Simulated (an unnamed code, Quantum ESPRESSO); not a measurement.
# AlP (F-43m): third-order response, part 3 of 3

Wanted: vibrational spectra of AlP (F-43m) from linear and non-linear response.

Quantum ESPRESSO 8.0 development, patched; DFT LDA, scalar-relativistic, plane waves, PseudoDojo norm-conserving pseudopotentials.

So far. Step 5 (Linear response at Γ): The acoustic modes at Γ come out as far as 0.4 cm⁻¹ from zero, where they should vanish, a small numerical error; the Born charges miss their sum rule by 0.051 e, too much: mesh or cutoff is short for the field response. Step 6 (Zone-centre analysis): The rule moves no optical mode by more than 0.1 cm⁻¹. The relaxed cell has a = 5.427 Å (conventional setting).

The database entry behind the starting cell differs from later determinations by our own check (0.1 to 0.3 % short, probably kX units), so it need not match the best structure at ambient conditions.

### 8. Sum rules set otherwise (asr no)

Without the rule the raw error of the acoustic modes shows.

dynmat.in

```
 &input
    fildyn='g.dyn',
    asr='no',
    fileig='dynmat.eig',
    lperm=.true.,
 /
```

Command:

```
> dynmat.x -in dynmat.in > dynmat.out
```

What it wrote:

```text
[banner, memory and clock lines left out]
Program DYNMAT v.8.0dev

     Reading Dynamical Matrix from file g.dyn
     ...Force constants read
     ...epsilon and Z* read
     ...Raman cross sections read
     A direction for q was not specified:TO-LO splitting will be absent

     Polarizability (A^3 units)
     multiply by 0.284128 for Clausius-Mossotti correction (not under assume_isolated = 'mt')
        24.029586    0.000000   -0.000000
         0.000000   24.029586   -0.000000
        -0.000000   -0.000000   24.029586

     IR activities are in (D/A)^2/amu units
     Raman activities are in A^4/amu units
     multiply Raman by 0.006517 for Clausius-Mossotti correction (not under assume_isolated = 'mt')

# mode   [cm-1]    [THz]      IR          Raman   depol.fact
    1     -0.43   -0.0130    0.0010         0.0005    0.7500
    2     -0.43   -0.0130    0.0010         0.0005    0.7500
    3     -0.43   -0.0130    0.0010         0.0005    0.7500
    4    441.02   13.2214    7.8701        28.5345    0.7500
    5    441.02   13.2214    7.8701        28.5345    0.7500
    6    441.02   13.2214    7.8701        28.5345    0.7500

Electronic dielectric permittivity tensor (relative, adimensional)
         8.558637    0.000000   -0.000000
         0.000000    8.558637   -0.000000
        -0.000000   -0.000000    8.558637

 ... with zone-center polar mode contributions
        10.718894    0.000000    0.000000
         0.000000   10.718894   -0.000000
         0.000000   -0.000000   10.718894
```

Hardware: 1 thread of Intel Xeon Platinum 8488C (Sapphire Rapids), shared host.

Zone-centre frequencies as printed; negative means imaginary. Modes:

| mode | frequency (cm⁻¹) |
| --- | --- |
| 1 | -0.43 |
| 2 | -0.43 |
| 3 | -0.43 |
| 4 | 441 |
| 5 | 441 |
| 6 | 441 |

Against the first rule no mode moves by more than 0.5 cm⁻¹.

### 9. Modes along a direction of q (1 0 0)

A longitudinal polar mode sets up a macroscopic field that stiffens it; the term hangs on the direction from which q goes to zero.

dynmat.in

```
 &input
    fildyn='g.dyn',
    asr='simple',
    fileig='dynmat.eig',
    q(1)=1.0,
    q(2)=0.0,
    q(3)=0.0,
 /
```

Command:

```
> dynmat.x -in dynmat.in > dynmat.out
```

What it wrote:

```text
[banner, memory and clock lines left out]
Program DYNMAT v.8.0dev

     Reading Dynamical Matrix from file g.dyn
     ...Force constants read
     ...epsilon and Z* read
     ...Raman cross sections read

     Polarizability (A^3 units)
     multiply by 0.284128 for Clausius-Mossotti correction (not under assume_isolated = 'mt')
        24.029586    0.000000   -0.000000
         0.000000   24.029586   -0.000000
        -0.000000   -0.000000   24.029586

     IR activities are in (D/A)^2/amu units
     Raman activities are in A^4/amu units
     multiply Raman by 0.006517 for Clausius-Mossotti correction (not under assume_isolated = 'mt')

# mode   [cm-1]    [THz]      IR          Raman   depol.fact
    1     -0.00   -0.0000    0.0000         0.0005    0.7500
    2     -0.00   -0.0000    0.0000         0.0005    0.7500
    3      0.00    0.0000    0.0000         0.0005    0.7500
    4    441.02   13.2215    7.8826        28.5345    0.7500
    5    441.02   13.2215    7.8826        28.5345    0.7500
    6    493.63   14.7986    7.8826        28.5345    0.7500
```

Numbers from this step:

```yaml
highest_mode_moved_by_the_lo_to_term: 493.6 cm⁻¹
```

Zone-centre frequencies as printed; negative means imaginary. Modes:

| mode | frequency (cm⁻¹) |
| --- | --- |
| 1 | 0 |
| 2 | 0 |
| 3 | 0 |
| 4 | 441 |
| 5 | 441 |
| 6 | 493.6 |

The field moves one mode, from 441 to 494 cm⁻¹; the others stay.

### 10. A second program

A second program on the same cell, potentials, cutoff and meshes tests the implementation of the phonon response, not its convergence. Its field response is summed in its own way. Its k mesh is centred on Γ.

This step: DFT LDA, scalar-relativistic, plane waves, PseudoDojo norm-conserving pseudopotentials (unnamed code).

input.yaml

```yaml
crystal:
  lattice:
    - [-2.713277509, 0.0, 2.713277509]
    - [0.0, 2.713277509, 2.713277509]
    - [-2.713277509, 2.713277509, 0.0]
  atoms:
    - { symbol: Al, position: [0.0, 0.0, 0.0] }
    - { symbol: P, position: [0.25, 0.25, 0.25] }
kpoints:
  mp_grid: { grid: [8, 8, 8] }
hamiltonian:
  xc: lda
  pseudopotentials: { kind: nc, accuracy: standard }
scf:
  occupations: { method: fixed }
output:
  eigenvalues: true
basis:
  ecutwfc: 653.073
phonons:
  method: dfpt
  dielectric: true
  rigid_motions: translations
  raman: true
```

Command:

```
> dft run input.yaml --threads 2 --pin off --max-ram 4096MiB --backend cpu --events-out ev --progress --plain --runs-dir out
```

What it wrote:

```text
Warning: basis.ecutwfc = 653.073 eV is below the records' recommended 653.07327 eV, and the density's cutoff is lower with it unless basis.ecutrho_ratio is high enough to keep the records' density cutoff: compare with a run at a higher cutoff
Engine: dft, x86_64-unknown-linux-gnu
Pseudopotentials: kind: nc
Pseudopotential: Al, nc, valence charge 3, recommended cutoff 598.650497 eV (normal), Al.nc.paw (PseudoDojo's, or run here from an input of PseudoDojo's; its table is named by hamiltonian.pseudopotentials.accuracy)
Pseudopotential: P, nc, valence charge 5, recommended cutoff 653.07327 eV (normal), P.nc.paw (PseudoDojo's, or run here from an input of PseudoDojo's; its table is named by hamiltonian.pseudopotentials.accuracy)
Functional definition: SPW92
  exchange = slater_x
  correlation = pw_c
Crystal: 2 atoms, lattice volume = 39.950 Å³
Basis set: ecut = 653.073 eV, 1459 PW (Γ), exchange–correlation on 64×64×64 points (8 copies of the dense FFT grid, shifted against one another)
Bands: 8, of which v1, the nominal top of the filled ones, is band 4 counted from 1 (3 counted from 0)
Symmetry: 24 space group operations
k-points: 95 of 512 (irreducible under 4 space group operations, time reversal used)
Non-local potential: Al, projectors of the file, l = 0: 2, l = 1: 2, l = 2: 2
Non-local potential: P, projectors of the file, l = 0: 2, l = 1: 2, l = 2: 2
Initial density: superposition of atomic densities (chi_scale 0.1, normalization cell, long waves kept (reshape's long-wave potential 0.00 eV rms))
Initial wavefunctions: pseudopotential atomic-orbital guess
Functional: x = slater, c = lda
SCF iter   1: F=—  HF=-255.098994 eV  |F-HF|=—  |Δ(HF+E_count)|=         —  Δρ=4.63e-2  dr2=1.09e0  ethr=3.10e-3  ⟨swp⟩=5.2  Hψ=5581  notcnv=0  defer=175
preconditioner: auto → none  [insulator: Δε(μ)=2.125 eV  Ē_g=10.275 eV  n_scr=8 (ndim 8)  ℏωp=16.6 eV  f_vac=0.000  ε∞_Penn≈3.6]
SCF iter   2: F=—  HF=-254.779358 eV  |F-HF|=—  |Δ(HF+E_count)|=   3.20e-1  Δρ=1.84e-2  dr2=9.34e-2  ethr=3.10e-3  ⟨swp⟩=3.6  Hψ=2274  notcnv=0  defer=172
SCF iter   3: F=—  HF=-254.760550 eV  |F-HF|=—  |Δ(HF+E_count)|=   1.88e-2  Δρ=6.10e-3  dr2=1.06e-2  ethr=1.17e-3  ⟨swp⟩=1.0  Hψ=760  notcnv=0  defer=149
SCF iter   4: F=—  HF=-254.758651 eV  |F-HF|=—  |Δ(HF+E_count)|=   1.90e-3  Δρ=4.87e-4  dr2=8.07e-5  ethr=1.32e-4  ⟨swp⟩=2.3  Hψ=1003  notcnv=0  defer=163
SCF iter   5: F=—  HF=-254.758666 eV  |F-HF|=—  |Δ(HF+E_count)|=   1.43e-5  Δρ=6.48e-5  dr2=9.50e-7  ethr=1.01e-6  ⟨swp⟩=2.2  Hψ=1156  notcnv=0  defer=174
SCF iter   6: F=—  HF=-254.758666 eV  |F-HF|=—  |Δ(HF+E_count)|=   1.85e-8  Δρ=1.17e-5  dr2=2.99e-8  ethr=1.19e-8  ⟨swp⟩=2.6  Hψ=1139  notcnv=0  defer=21
SCF iter   7: F=—  HF=-254.758666 eV  |F-HF|=—  |Δ(HF+E_count)|=   1.00e-9  Δρ=1.61e-6  dr2=6.78e-10  ethr=3.73e-10  ⟨swp⟩=2.1  Hψ=1133  notcnv=0  defer=21
SCF iter   8: F=-254.758666 eV  HF=-254.758666 eV  |F-HF|=9.95e-13  |Δ(HF+E_count)|=  1.41e-10  Δρ=1.54e-7  dr2=5.55e-12  ethr=1.25e-12  ⟨swp⟩=9.5  Hψ=6153  notcnv=0
SCF 1 converged in 8 iterations: F = -254.758666 eV  dr2 = 5.55e-12
DFPT response loops at Γ: preconditioner auto → none (the input reference at scf.mixing.eps_inf says where Resta's filter doesn't serve); β = 0.50; Broyden in place of MSR1
── the response to a field inside a basis, on 10×10×10 k-points: an SCF that follows is theirs, and a resumed run solves both again ──
Bands: 5, of which v1, the nominal top of the filled ones, is band 4 counted from 1 (3 counted from 0)
k-points: 110
Initial density: handed on by an earlier stage of this run
Initial wavefunctions: pseudopotential atomic-orbital guess (no wavefunctions were taken with the density)
Eigensolver: Dense (110 Hₖ)
SCF iter   1: F=—  HF=-254.759273 eV  |F-HF|=—  |Δ(HF+E_count)|=         —  Δρ=5.07e-5  dr2=1.51e-6  ethr=1.00e-1
preconditioner: auto → none  [insulator: Δε(μ)=1.585 eV  Ē_g=7.792 eV  n_scr=8 (ndim 8)  ℏωp=16.6 eV  f_vac=0.000  ε∞_Penn≈5.5]
SCF iter   2: F=—  HF=-254.759272 eV  |F-HF|=—  |Δ(HF+E_count)|=   4.28e-7  Δρ=1.61e-5  dr2=5.82e-8  ethr=1.89e-8
SCF iter   3: F=—  HF=-254.759272 eV  |F-HF|=—  |Δ(HF+E_count)|=   8.23e-9  Δρ=6.85e-6  dr2=8.69e-9  ethr=7.28e-10
SCF iter   4: F=-254.759272 eV  HF=-254.759272 eV  |F-HF|=7.29e-11  |Δ(HF+E_count)|=   4.13e-9  Δρ=7.60e-7  dr2=8.26e-11  ethr=1.09e-10
SCF 1 converged in 4 iterations: F = -254.759272 eV  dr2 = 8.26e-11
DFPT response loops at Γ: mixed as the last ones told, above
DFPT response loops at Γ: mixed as the last ones told, above
WARN: field response: ε∞ stands inside a basis, on 10×10×10 points; the force constants stand on the 8×8×8 k-mesh, whose period is 13.33 times the interband length at k = (0.0000, 0.0000, 0.0000), direct gap 3.246 eV, under 14: take them and everything formed from them as unconverged, and compare with a denser kpoints.mp_grid
SCF converged after 8 iterations
Free energy (F): -254.758666 eV
Harris-Foulkes:  -254.758666 eV  (|F-HF|=9.95e-13)
Internal energy: -254.758666 eV  (E = F + TS)
E sigma→0 (E₀):  -254.758666 eV
Fermi energy:    5.014849 eV
--- Per-component energies (eV) ---
  E_band       = 4.055258
  E_kinetic    = 93.025946
  E_local      = -88.163069  (includes V_loc(G=0)·N_el)
  E_nonlocal   = 41.060957
  E_hartree    = 24.597704
  E_xc         = -86.535641
  E_vxc        = -91.063994  (∫ρ·V_xc dr)
  E_ewald      = -238.744563
  E_smearing   = -0.000000  (= −TS)
  E_closure    = 0.000000  (closes the sum)
  Σ components = -254.758666   (vs F -254.758666, Δ=0.00e0)
--- Band table (eV; the first three rows and the last of 95) ---
  k-point 0: bands = ["-6.6047", "5.0148", "5.0148", "5.0148", "8.2610", "9.5160", "9.5160", "9.5160"]
  k-point 1: bands = ["-6.4280", "3.7600", "4.8623", "4.8623", "8.6672", "9.8043", "9.8043", "10.0565"]
  k-point 2: bands = ["-5.9295", "1.7701", "4.5614", "4.5614", "8.2639", "10.1087", "10.1087", "11.9013"]
  k-point 94: bands = ["-4.1801", "-0.4010", "2.8587", "2.8587", "6.4344", "7.3497", "16.0502", "16.0502"]
--- Phonons (Γ-DFPT): 2 representative perturbations + reference, on 95 of 512 k-points (Σ response iterations 5) ---
  k mesh reduced under 4 symmetry operations, with k and −k counted as one. Each operation leaves every solved perturbation unchanged. A smaller set is not considered because the run solves the response to a homogeneous field
  ASR residual: 8.952e-5 → 0.000e0 eV/Å²; symmetrization residual: 1.588e-7 eV/Å²
  ASR residual per site (eV/Å²): 3.44e-6 8.95e-5
  Γ frequencies (cm⁻¹): 0.00 0.00 0.00 441.02 441.02 441.02
  ε∞ (high-frequency dielectric tensor):
        8.307510    -0.000000     0.000000
       -0.000000     8.307510    -0.000000
        0.000000    -0.000000     8.307510
  ε⁰ (static dielectric tensor: ions relaxed, cell fixed):
       10.437998    -0.000000     0.000000
       -0.000000    10.437998    -0.000000
        0.000000    -0.000000    10.437998
  ε⁰ − ε∞ (ionic part):
        2.130489    -0.000000     0.000000
       -0.000000     2.130489    -0.000000
        0.000000    -0.000000     2.130489
  softest optical mode at Γ: 441.02 cm⁻¹; the repairs (sum rule, projections) moved no ω² at Γ by more than (0.89 cm⁻¹)²
  Born effective charges Z* (e; rows j = field, columns β = displacement):
    site 0:
         2.20256   -0.00000   -0.00000
         0.00000    2.20256    0.00000
         0.00000    0.00000    2.20256
    site 1:
        -2.20256    0.00000    0.00000
        -0.00000   -2.20256   -0.00000
        -0.00000   -0.00000   -2.20256
  Z* charge neutrality: 2.390e-4 e pre-enforcement
  solved inside a basis spanned on kpoints, on 10×10×10 k-points transformed towards the longest dipole: ε∞ is read to err by 2.3e-2, Z* by 7.4e-3 e (field_mesh: kpoints solves on kpoints); Z* is corrected for what the basis lacks
  Raman tensors (in the event stream and the table raman_tensors.tsv): an entry may err by 3.4e-3 Å², one of the second-order susceptibility by 3.2e-2 pm/V (basis, points and sum rule); their sum over the sites missed zero by 2.919e-5 Å² ahead of its enforcement
  optical modes at Γ without the LO–TO term, one row a degenerate level:
      ω (cm⁻¹)  modes    IR ((D/Å)²/amu)  static Raman (Å⁴/amu)  depolarisation
        441.02      3            23.2848                87.5008           0.750
  optical modes at Γ + LO–TO along q̂ = [1.0000, 0.0000, 0.0000]:
      ω (cm⁻¹)  modes    IR ((D/Å)²/amu)  static Raman (Å⁴/amu)  depolarisation
        441.02      2            15.5232                58.3338           0.750
        494.35      1             7.7616                85.1664           0.750
  optical modes at Γ + LO–TO along q̂ = [0.0000, 1.0000, 0.0000]:
      ω (cm⁻¹)  modes    IR ((D/Å)²/amu)  static Raman (Å⁴/amu)  depolarisation
        441.02      2            15.5232                58.3338           0.750
        494.35      1             7.7616                85.1664           0.750
  optical modes at Γ + LO–TO along q̂ = [0.0000, 0.0000, 1.0000]:
      ω (cm⁻¹)  modes    IR ((D/Å)²/amu)  static Raman (Å⁴/amu)  depolarisation
        441.02      2            15.5232                58.3338           0.750
        494.35      1             7.7616                85.1664           0.750
```

Wall time 54 s (2 threads); peak memory 0.67 GiB.

This step gave:

```yaml
sum_rule_residual_before_enforcement: 8.95e-5 eV/Å²
miss_of_the_charge_sum_rule: 2.39e-4 e
estimated_error_of_the_dielectric_tensor: 0.02306
estimated_error_of_the_born_charges: 0.007420 e
mean_high_frequency_dielectric_constant: 8.307
largest_born_charge_in_size_third_of_the_trace: 2.203 e
mean_static_dielectric_constant: 10.44
highest_mode_moved_by_the_lo_to_term: 494.4 cm⁻¹
```

Transverse modes. Infrared lines, with heights relative to the strongest:

| position (cm⁻¹) | label | IR intensity ((D/Å)²/amu), degenerate modes summed, relative |
| --- | --- | --- |
| 441 | T2 | 100 |

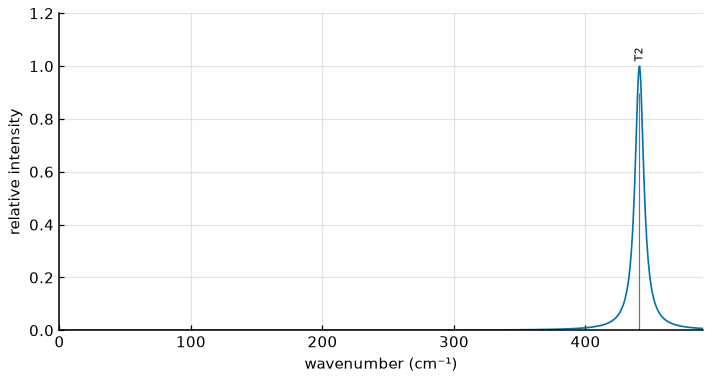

The infrared spectrum, broadened with Lorentzians of width 8 cm⁻¹; bars mark the lines.

Activity x (w_L - w)^4 (n + 1)/w, 532 nm, 300 K. Raman lines, with heights relative to the strongest:

| position (cm⁻¹) | label | Stokes intensity, strongest 100 |
| --- | --- | --- |
| 441 | T2 | 100 |

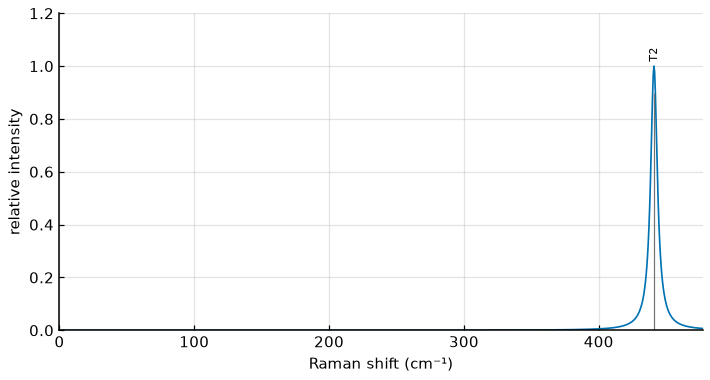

The Raman spectrum, broadened with Lorentzians of width 6 cm⁻¹; bars mark the lines.

The log warns that the force constants on this k mesh are to be taken as unconverged.

### 11. The two compared: QE PseudoDojo and the unnamed code, PseudoDojo

Worked out from the results:

```yaml
root_mean_square_difference: 0 cm⁻¹
largest_difference: 0 cm⁻¹
```

Frequencies side by side, by row:

| q (reciprocal lattice) | mode | QE PseudoDojo (cm⁻¹) | unnamed code, PseudoDojo (cm⁻¹) |
| --- | --- | --- | --- |
| 0 0 0 | 1 | 0 | 0 |
| 0 0 0 | 2 | 0 | 0 |
| 0 0 0 | 3 | 0 | 0 |
| 0 0 0 | 4 | 441 | 441 |
| 0 0 0 | 5 | 441 | 441 |
| 0 0 0 | 6 | 441 | 441 |

The two runs side by side. Further quantities:

| quantity | QE PseudoDojo | unnamed code, PseudoDojo |
| --- | --- | --- |
| mean ε∞ | 8.559 | 8.307 |
| largest Born charge in size (e; the first before, the second after the charge sum rule) | 2.245 | 2.203 |
| summed IR intensity ((D/Å)²/amu) | 23.65 | 23.29 |
| summed Raman activity (Å⁴/amu) | 85.6 | 87.5 |

At the zone centre the largest difference (acoustic modes at Γ apart) is 0.002 % of the highest mode; ε∞ differs by 3.0 %.

### 12. Outcome

```json
{
  "space group after relaxation": "F-43m",
  "volume per atom": "20.0 Å³",
  "gap on the k-mesh": "1.42 eV",
  "highest optical zone-centre mode (no LO-TO term)": "441.0 cm⁻¹",
  "highest mode moved by the LO-TO term (probably not converged in the k mesh)": "493.6 cm⁻¹",
  "mean high-frequency dielectric constant (probably not converged in the k mesh)": "8.56",
  "largest Born charge in size (third of the trace) (probably not converged in the k mesh)": "2.25 e",
  "mean static dielectric constant (probably not converged in the k mesh)": "10.7",
  "imaginary optical modes at the zone centre (no q mesh in this session)": "none",
  "largest difference from the unnamed code, PseudoDojo": "0 cm⁻¹"
}
```

What this shows: The largest Raman activity of AlP (F-43m) lies at 441 cm⁻¹ and the strongest infrared line at 441 cm⁻¹ (transverse modes). At the LDA level the optical modes of AlP (F-43m) at the zone centre (no LO-TO term) lie at 441 cm⁻¹. Along the directions run, the highest mode that the macroscopic field moves lies at 494 cm⁻¹. Lattice motion raises the mean dielectric constant from 8.559 to 10.72. The Born charges miss their sum rule by 0.051 e, a sign that the k mesh or the cutoff is short for the field response. The Raman intensities rest on static tensors of the transverse modes; green light lies near or above this gap, where resonance changes them. ε∞, the Born charges and what follows from them are probably not converged in the k mesh. The Lyddane-Sachs-Teller relation holds: (ωLO/ωTO)² is 1.25 and ε₀/ε∞ is 1.25. QE PseudoDojo and the unnamed code, PseudoDojo agree to 0.01 cm⁻¹ (0.002 % of the highest mode compared) on all solved modes but the acoustic ones at Γ, without the LO-TO term. These are harmonic frequencies at zero temperature: anharmonic shifts and linewidths and thermal expansion are left out. The unnamed code's log warns that force constants on this k mesh are to be taken as unconverged, an error that the frequencies of both programs share. The build is a development version in which the Raman tensors of release 7.5 are mended; dynmat.x leaves out the electro-optic term of LO lines.

[Host names and launcher messages were left out of these logs when they were recorded.]

[Logs are printed without paths, hosts, clocks, repeated set-up lines and the standing remarks that a program may print on its own settings, such as how far it seeks lower states.]

[Hosts, paths, dates, database ids (printed as entryN), source tags and the programs' standing remarks are cut or masked in the printed files.]
